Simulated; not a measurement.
System: the Au²⁺ ion, configuration [Xe] 4f14 5d9 (high spin). The calculation used the in-house radial solver at this level: scalar-relativistic Kohn-Sham, r2SCAN, spin-polarised, spherical densities, finite nucleus.

Wanted: the radial spin density.

The curve integrates to 1 unpaired electron, held by 5d (+1). Its largest value, 0.858 electrons/bohr, lies near r = 1.2 bohr. Regions of the opposite sign are negligible.

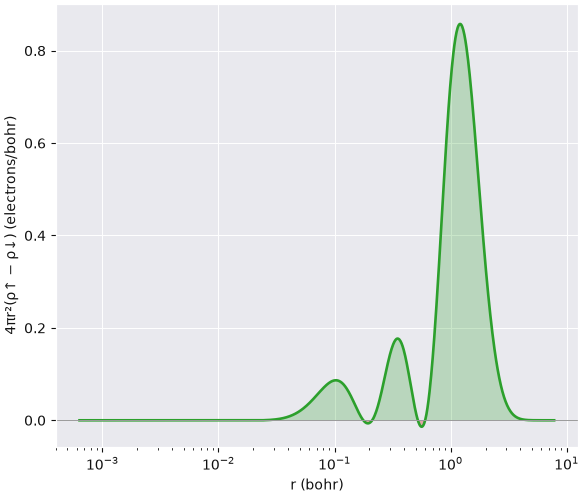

Cost: the run behind this took 0.26 s on one thread (processor not recorded).
